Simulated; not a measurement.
# Run report: Ba2NCl, phonon calculation

- system: Ba2NCl (R-3m, 4 atoms in the cell)
- method: DFT, PBEsol, PAW with the program's default frozen-core files, scalar-relativistic; harmonic phonons by finite displacements, no spin polarisation

The structure derives from a Materials Project entry. It belongs to a series of runs on one base structure; here: zone-centre phonons by PAW under 15 GPa.

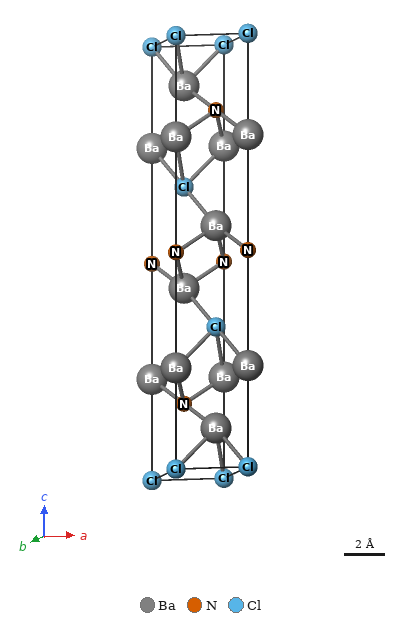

*The input geometry (ball-and-stick view of the cell 3 times as large as that of the calculation, set on its symmetry axes, seen at an oblique angle).*

Near neighbours in the crystal (not all of them lie inside the picture): Ba has 3 Cl at 3.06 Å and 3 N at 2.59 Å; N has 6 Ba at 2.59 Å; Cl has 6 Ba at 3.06 Å.

### Input file
```yaml
crystal:
  lattice:
    - [1.84107144624, 1.0629430951, 7.35745832675]
    - [-1.84107144624, 1.0629430951, 7.35745832675]
    - [0.0, -2.12588619016, 7.35745832676]
  atoms:
    - { symbol: Ba, position: [0.233552346358, 0.233552346358, 0.233552346358] }
    - { symbol: Ba, position: [0.766447653642, 0.766447653642, 0.766447653642] }
    - { symbol: "N", position: [0.5, 0.5, 0.5] }
    - { symbol: Cl, position: [0.0, 0.0, 0.0] }
kpoints:
  mp_grid: { grid: [6, 6, 6] }
scf:
  occupations: { method: fixed }
hamiltonian:
  xc: pbesol
  pseudopotentials: { kind: paw }
phonons:
  supercell: [1, 1, 1]
```

Run on 1 thread of Intel Xeon (Sapphire Rapids), 64 GiB of memory available, shared host.

Launched with:
```bash
dft run input.yaml --threads 1 --pin off --max-ram 3072MiB --backend cpu --events-out ev --progress --plain --runs-dir out
```

### The program's output
```
Engine: dft, x86_64-unknown-linux-gnu
Pseudopotentials: kind: paw
Pseudopotential: Ba, paw, valence charge 10, recommended cutoff 420 eV (normal), Ba.paw
Pseudopotential: N, paw, valence charge 5, recommended cutoff 420 eV (normal), N.paw
Pseudopotential: Cl, paw, valence charge 7, recommended cutoff 420 eV (normal), Cl.paw
Functional definition: PBEsol
  exchange = pbesol_x
  correlation = pbesol_c
Crystal: 4 atoms, lattice volume = 86.389 Å³
Basis set: ecut = 420 eV, 1699 PW (Γ), exchange–correlation on 108×108×108 points (8 copies of the dense FFT grid, shifted against one another)
Bands: 20, of which v1, the nominal top of the filled ones, is band 16 counted from 1 (15 counted from 0)
Symmetry: 12 space group operations
k-points: 32 of 216
Non-local potential: Ba, projectors of the file, l = 0: 3, l = 1: 2, l = 2: 2, l = 3: 2
Non-local potential: N, projectors of the file, l = 0: 2, l = 1: 2, l = 2: 1
Non-local potential: Cl, projectors of the file, l = 0: 2, l = 1: 2, l = 2: 2
PAW form: soft (Blöchl's): semilocal exchange-correlation on the pseudo side does not see the compensation charge
PAW frozen core: Ba, regenerated for the run's functional, and the local potential with it (the file was generated under x = pbe(κ = 0.804, μ = 0.2195149727645171), c = pbe(β = 0.06672455060314922))
PAW frozen core: N, regenerated for the run's functional, and the local potential with it (the file was generated under x = pbe(κ = 0.804, μ = 0.2195149727645171), c = pbe(β = 0.06672455060314922))
PAW frozen core: Cl, regenerated for the run's functional, and the local potential with it (the file was generated under x = pbe(κ = 0.804, μ = 0.2195149727645171), c = pbe(β = 0.06672455060314922))
PAW one-centre angular grid: Ba, 194 points (default); XC on 64 Gauss nodes
PAW one-centre angular grid: N, 110 points (default); XC on 64 Gauss nodes
PAW one-centre angular grid: Cl, 110 points (default); XC on 64 Gauss nodes
Initial density: superposition of atomic densities (neutral atoms: chi_scale 0, normalization atom), corrected by the library's trained network
Initial wavefunctions: pseudopotential atomic-orbital guess
Functional: x = pbesol(κ = 0.804, μ = 0.12345679012345678), c = pbesol(β = 0.046)
SCF iter   1: F=—  HF=-13169.310543 eV  |F-HF|=—  |Δ(HF+E_count)|=         —  Δρ=7.53e-3  dr2=6.01e-2  ethr=1.77e-3  ⟨swp⟩=4.6  Hψ=3046  notcnv=0  defer=52
preconditioner: auto → Resta (q_TF=auto, 2.312 Å⁻¹)  ε∞=4.4  [insulator: Δε(μ)=0.188 eV  Ē_g=11.514 eV  n_scr=22 (ndim 8)  ℏωp=21.1 eV  f_vac=0.000  ε∞_Penn≈4.4]
SCF iter   2: F=—  HF=-13169.301843 eV  |F-HF|=—  |Δ(HF+E_count)|=   8.70e-3  Δρ=3.62e-3  dr2=1.37e-2  ethr=1.88e-4  ⟨swp⟩=2.4  Hψ=1197  notcnv=0  defer=64
SCF iter   3: F=—  HF=-13169.299904 eV  |F-HF|=—  |Δ(HF+E_count)|=   1.94e-3  Δρ=1.36e-3  dr2=1.56e-3  ethr=4.28e-5  ⟨swp⟩=2.1  Hψ=929  notcnv=0  defer=62
SCF iter   4: F=—  HF=-13169.300132 eV  |F-HF|=—  |Δ(HF+E_count)|=   2.28e-4  Δρ=2.15e-4  dr2=4.56e-5  ethr=4.87e-6  ⟨swp⟩=2.0  Hψ=1152  notcnv=0  defer=64
SCF iter   5: F=—  HF=-13169.300165 eV  |F-HF|=—  |Δ(HF+E_count)|=   3.21e-5  Δρ=5.32e-5  dr2=3.35e-6  ethr=1.42e-7  ⟨swp⟩=2.6  Hψ=1112  notcnv=0  defer=16
SCF iter   6: F=—  HF=-13169.300154 eV  |F-HF|=—  |Δ(HF+E_count)|=   1.02e-5  Δρ=1.58e-5  dr2=2.91e-7  ethr=1.05e-8  ⟨swp⟩=2.0  Hψ=1010  notcnv=0  defer=4
SCF iter   7: F=—  HF=-13169.300154 eV  |F-HF|=—  |Δ(HF+E_count)|=   7.19e-8  Δρ=2.80e-6  dr2=1.06e-8  ethr=9.11e-10  ⟨swp⟩=2.0  Hψ=1067  notcnv=0  defer=4
SCF iter   8: F=—  HF=-13169.300154 eV  |F-HF|=—  |Δ(HF+E_count)|=   5.65e-9  Δρ=5.47e-7  dr2=3.26e-10  ethr=3.31e-11  ⟨swp⟩=2.0  Hψ=1097  notcnv=0  defer=4
SCF iter   9: F=-13169.300154 eV  HF=-13169.300154 eV  |F-HF|=0.00e0  |Δ(HF+E_count)|=  1.53e-10  Δρ=1.03e-7  dr2=1.24e-11  ethr=1.00e-12  ⟨swp⟩=7.7  Hψ=3523  notcnv=0
SCF 1 converged in 9 iterations: F = -13169.300154 eV  dr2 = 1.24e-11
  greatest PAW one-centre occupation: 0.957 electrons in one spin orbital (limit 2), on the Ba atom at site 1 (counted from 0), in its partial waves of l = 0
Symmetry: 2 space group operations
k-points: 68 of 216 (time reversal used)
Initial density: handed on by an earlier stage of this run
Initial wavefunctions: those handed on with the density
iter 1 solved again at ethr=4.84e-8 eV; its pass at ethr=3.10e-3 eV (dr2=1.55e-5 eV) is discarded
SCF iter   1: F=—  HF=-13169.300151 eV  |F-HF|=—  |Δ(HF+E_count)|=         —  Δρ=7.69e-5  dr2=1.11e-5  ethr=4.84e-8  ⟨swp⟩=2.0  Hψ=5798  notcnv=0  defer=72
preconditioner: auto → Resta (q_TF=auto, 2.312 Å⁻¹)  ε∞=4.4  [insulator: Δε(μ)=0.305 eV  Ē_g=11.550 eV  n_scr=22 (ndim 8)  ℏωp=21.1 eV  f_vac=0.000  ε∞_Penn≈4.4]
SCF iter   2: F=—  HF=-13169.300155 eV  |F-HF|=—  |Δ(HF+E_count)|=   4.17e-6  Δρ=3.27e-5  dr2=1.03e-6  ethr=3.46e-8  ⟨swp⟩=2.0  Hψ=1576  notcnv=0  defer=66
SCF iter   3: F=—  HF=-13169.300142 eV  |F-HF|=—  |Δ(HF+E_count)|=   1.27e-5  Δρ=8.77e-6  dr2=2.65e-8  ethr=3.22e-9  ⟨swp⟩=2.1  Hψ=1820  notcnv=0  defer=26
SCF iter   4: F=—  HF=-13169.300142 eV  |F-HF|=—  |Δ(HF+E_count)|=   1.09e-8  Δρ=1.39e-6  dr2=2.09e-9  ethr=8.28e-11  ⟨swp⟩=2.5  Hψ=2340  notcnv=0  defer=26
SCF iter   5: F=—  HF=-13169.300142 eV  |F-HF|=—  |Δ(HF+E_count)|=  9.08e-10  Δρ=1.68e-6  dr2=3.19e-9  ethr=6.52e-12  ⟨swp⟩=2.0  Hψ=2246  notcnv=0  defer=26
SCF iter   6: F=—  HF=-13169.300142 eV  |F-HF|=—  |Δ(HF+E_count)|=  4.67e-10  Δρ=2.13e-7  dr2=4.43e-11  ethr=6.52e-12  ⟨swp⟩=2.0  Hψ=1836  notcnv=0  defer=26
SCF iter   7: F=-13169.300142 eV  HF=-13169.300142 eV  |F-HF|=0.00e0  |Δ(HF+E_count)|=  1.27e-11  Δρ=3.83e-8  dr2=2.71e-12  ethr=1.00e-12  ⟨swp⟩=5.7  Hψ=6094  notcnv=0
SCF 2 converged in 7 iterations: F = -13169.300142 eV  dr2 = 2.71e-12
  greatest PAW one-centre occupation: 0.957 electrons in one spin orbital (limit 2), on the Ba atom at site 0 (counted from 0), in its partial waves of l = 0
iter 1 solved again at ethr=7.46e-8 eV; its pass at ethr=3.10e-3 eV (dr2=2.39e-5 eV) is discarded
SCF iter   1: F=—  HF=-13169.300154 eV  |F-HF|=—  |Δ(HF+E_count)|=         —  Δρ=1.13e-4  dr2=2.83e-5  ethr=7.46e-8  ⟨swp⟩=2.1  Hψ=5789  notcnv=0  defer=81
SCF iter   2: F=—  HF=-13169.300156 eV  |F-HF|=—  |Δ(HF+E_count)|=   1.25e-6  Δρ=6.29e-5  dr2=5.54e-6  ethr=7.46e-8  ⟨swp⟩=2.0  Hψ=1527  notcnv=0  defer=66
SCF iter   3: F=—  HF=-13169.300154 eV  |F-HF|=—  |Δ(HF+E_count)|=   1.71e-6  Δρ=1.50e-5  dr2=2.01e-7  ethr=1.73e-8  ⟨swp⟩=2.0  Hψ=1567  notcnv=0  defer=26
SCF iter   4: F=—  HF=-13169.300141 eV  |F-HF|=—  |Δ(HF+E_count)|=   1.30e-5  Δρ=2.84e-6  dr2=7.18e-9  ethr=6.28e-10  ⟨swp⟩=2.7  Hψ=2250  notcnv=0
SCF iter   5: F=—  HF=-13169.300141 eV  |F-HF|=—  |Δ(HF+E_count)|=   2.64e-9  Δρ=2.90e-6  dr2=9.38e-9  ethr=2.24e-11  ⟨swp⟩=2.0  Hψ=2244  notcnv=0  defer=1
SCF iter   6: F=—  HF=-13169.300141 eV  |F-HF|=—  |Δ(HF+E_count)|=   1.46e-9  Δρ=4.53e-7  dr2=2.00e-10  ethr=2.24e-11  ⟨swp⟩=2.0  Hψ=1836  notcnv=0
SCF iter   7: F=-13169.300141 eV  HF=-13169.300141 eV  |F-HF|=7.28e-12  |Δ(HF+E_count)|=  2.91e-11  Δρ=5.75e-8  dr2=2.82e-12  ethr=1.00e-12  ⟨swp⟩=4.9  Hψ=6600  notcnv=0
SCF 3 converged in 7 iterations: F = -13169.300141 eV  dr2 = 2.82e-12
iter 1 solved again at ethr=6.96e-8 eV; its pass at ethr=3.10e-3 eV (dr2=2.23e-5 eV) is discarded
SCF iter   1: F=—  HF=-13169.300152 eV  |F-HF|=—  |Δ(HF+E_count)|=         —  Δρ=1.54e-4  dr2=3.27e-5  ethr=6.96e-8  ⟨swp⟩=3.0  Hψ=7161  notcnv=0  defer=136
preconditioner: auto → Resta (q_TF=auto, 2.312 Å⁻¹)  ε∞=4.4  [insulator: Δε(μ)=0.299 eV  Ē_g=11.549 eV  n_scr=22 (ndim 8)  ℏωp=21.1 eV  f_vac=0.000  ε∞_Penn≈4.4]
SCF iter   2: F=—  HF=-13169.300153 eV  |F-HF|=—  |Δ(HF+E_count)|=   4.03e-7  Δρ=8.49e-5  dr2=6.05e-6  ethr=6.96e-8  ⟨swp⟩=2.0  Hψ=1836  notcnv=0  defer=66
SCF iter   3: F=—  HF=-13169.300151 eV  |F-HF|=—  |Δ(HF+E_count)|=   1.52e-6  Δρ=3.61e-5  dr2=1.49e-6  ethr=1.89e-8  ⟨swp⟩=2.0  Hψ=1908  notcnv=0  defer=22
SCF iter   4: F=—  HF=-13169.300138 eV  |F-HF|=—  |Δ(HF+E_count)|=   1.36e-5  Δρ=1.62e-5  dr2=3.19e-7  ethr=4.65e-9  ⟨swp⟩=1.1  Hψ=1398  notcnv=0
SCF iter   5: F=—  HF=-13169.300137 eV  |F-HF|=—  |Δ(HF+E_count)|=   5.42e-8  Δρ=3.55e-6  dr2=1.60e-8  ethr=9.98e-10  ⟨swp⟩=2.7  Hψ=2201  notcnv=0
SCF iter   6: F=—  HF=-13169.300137 eV  |F-HF|=—  |Δ(HF+E_count)|=   1.92e-9  Δρ=4.68e-7  dr2=3.16e-10  ethr=4.99e-11  ⟨swp⟩=2.7  Hψ=2206  notcnv=0
SCF iter   7: F=-13169.300137 eV  HF=-13169.300137 eV  |F-HF|=5.46e-12  |Δ(HF+E_count)|=  7.46e-11  Δρ=6.88e-8  dr2=5.79e-12  ethr=1.00e-12  ⟨swp⟩=5.0  Hψ=7570  notcnv=0
SCF 4 converged in 7 iterations: F = -13169.300137 eV  dr2 = 5.79e-12
iter 1 solved again at ethr=1.25e-12 eV; its pass at ethr=3.10e-3 eV (dr2=4.00e-10 eV) is discarded
SCF iter   1: F=—  HF=-13169.300131 eV  |F-HF|=—  |Δ(HF+E_count)|=         —  Δρ=7.98e-7  dr2=2.82e-10  ethr=1.25e-12  ⟨swp⟩=3.2  Hψ=7508  notcnv=0  defer=71
preconditioner: auto → Resta (q_TF=auto, 2.312 Å⁻¹)  ε∞=4.4  [insulator: Δε(μ)=0.304 eV  Ē_g=11.550 eV  n_scr=22 (ndim 8)  ℏωp=21.1 eV  f_vac=0.000  ε∞_Penn≈4.4]
SCF iter   2: F=—  HF=-13169.300137 eV  |F-HF|=—  |Δ(HF+E_count)|=   5.82e-6  Δρ=4.64e-7  dr2=1.02e-10  ethr=1.00e-12  ⟨swp⟩=2.0  Hψ=2281  notcnv=0  defer=71
SCF iter   3: F=—  HF=-13169.300137 eV  |F-HF|=—  |Δ(HF+E_count)|=  3.09e-11  Δρ=3.69e-7  dr2=1.58e-10  ethr=1.00e-12  ⟨swp⟩=2.0  Hψ=1832  notcnv=0  defer=71
SCF iter   4: F=-13169.300137 eV  HF=-13169.300137 eV  |F-HF|=3.64e-12  |Δ(HF+E_count)|=  2.91e-11  Δρ=7.50e-8  dr2=5.26e-12  ethr=1.00e-12  ⟨swp⟩=4.5  Hψ=6494  notcnv=0
SCF 5 converged in 4 iterations: F = -13169.300137 eV  dr2 = 5.26e-12
SCF converged after 9 iterations
Free energy (F): -13169.300154 eV
Harris-Foulkes:  -13169.300154 eV  (|F-HF|=0.00e0)
Internal energy: -13169.300154 eV  (E = F + TS)
E sigma→0 (E₀):  -13169.300154 eV
Fermi energy:    10.931799 eV
--- Per-component energies (eV) ---
  E_band       = 13.738212
  E_kinetic    = 642.709566
  E_local      = -787.164050  (includes V_loc(G=0)·N_el)
  E_nonlocal   = 194.032559
  E_hartree    = 266.569197
  E_xc         = -506.436509
  E_vxc        = -478.262230  (∫ρ·V_xc dr)
  E_paw        = -11045.829941  (= ΣΔE_a)
  E_vpaw       = -90.716232  (= ΣTr[D̂ρ^β])
  E_aug_tail   = 0.000178  (compensation charges beyond the density's cutoff)
  E_ewald      = -1933.590554
  E_core_change = 0.409397  (= ΣΔE_core)
  E_smearing   = -0.000000  (= −TS)
  E_closure    = 0.000000  (closes the sum)
  Σ components = -13169.300154   (vs F -13169.300154, Δ=0.00e0)
--- Forces (eV/Å), atoms counted from 1 ---
  atom   1  Ba     0.00000000     0.00000000     0.00005352
  atom   2  Ba    -0.00000000    -0.00000000    -0.00005352
  atom   3  N      0.00000000    -0.00000000    -0.00000000
  atom   4  Cl     0.00000000     0.00000000     0.00000000
  max |Σ_I F_I| component: 2.31e-18 eV/Å
--- Band table (eV; the first three rows and the last of 32) ---
  k-point 0: bands = ["-15.8769", "-15.5868", "-6.0450", "-2.6322", "-0.6846", "-0.1692", "-0.1692", "-0.0742", "-0.0742", "1.9490", "6.1329", "6.9976", "6.9976", "9.4172", "10.0485", "10.0485", "12.7031", "14.1686", "14.4717", "14.4717"]
  k-point 1: bands = ["-15.7824", "-15.5270", "-5.9237", "-2.7825", "-1.0116", "-0.4893", "-0.3718", "-0.3657", "-0.1472", "1.8836", "6.1647", "6.5851", "6.9316", "9.6897", "10.0794", "10.1517", "12.9608", "13.8213", "14.7041", "14.9357"]
  k-point 2: bands = ["-15.5739", "-15.4128", "-5.7089", "-3.1338", "-1.8847", "-0.8123", "-0.6746", "-0.5458", "-0.3418", "1.4955", "5.7554", "6.2066", "6.7769", "9.7093", "10.2817", "10.6672", "12.2111", "13.5645", "15.2679", "15.3631"]
  k-point 31: bands = ["-15.8544", "-15.6124", "-5.9360", "-3.0863", "-0.1753", "-0.1753", "-0.0683", "-0.0683", "-0.0022", "1.5927", "6.2120", "7.0268", "7.0268", "9.0979", "9.9267", "9.9267", "13.4162", "13.6293", "14.9769", "14.9769"]
--- Phonons: 4 displaced members + reference (amplitude 0.0025 Å, Σ member SCF iterations 25) ---
  symmetry images taken by strict's conditions (phonons.symmetry_images: auto; settled by no image being taken that strict refuses)
  ASR residual: 5.402e-4 → 0.000e0 eV/Å²; symmetrization residual: 7.153e-4 eV/Å²
  largest component of a force at the reference: 5.4e-5 eV/Å
  ASR residual per site (eV/Å²): 1.59e-4 1.59e-4 2.14e-4 5.40e-4
  Γ frequencies (cm⁻¹): 0.00 0.00 0.00 86.61 86.61 87.34 87.34 186.88 187.17 187.17 239.60 463.47
  density of states and harmonic sums: on the 20×20×20 q-mesh, interpolated from the force constants of a 1×1×1 supercell (no non-analytic term)
  largest difference from the sums on the solved wave vectors: F 6.16e-1 eV, S 8.74e-4 and C_V 2.58e-4 eV/K
  zero-point energy: 0.111758 eV/cell   skipped modes (ω ≤ 0): 3   left out of the sums: 3.13e-5 of the cell's modes: C_V's classical limit lies that fraction below 3 k_B per atom; for a crystal, a wire or a layer, F and S can be off by more, and a phonons.interpolated_qmesh denser along its periods is the remedy for the sampling
```

### Key numbers

```tsv
quantity	value
outcome	converged
space group (tolerance 0.01 Å)	R-3m (166)
electrons treated	32
free energy	−13169.3002 eV
Fermi energy	10.932 eV
gap on the k-point mesh	0.31 eV
largest force (length of the vector)	under 0.001 eV/Å
wall time	44 s
peak memory	0.53 GiB
```
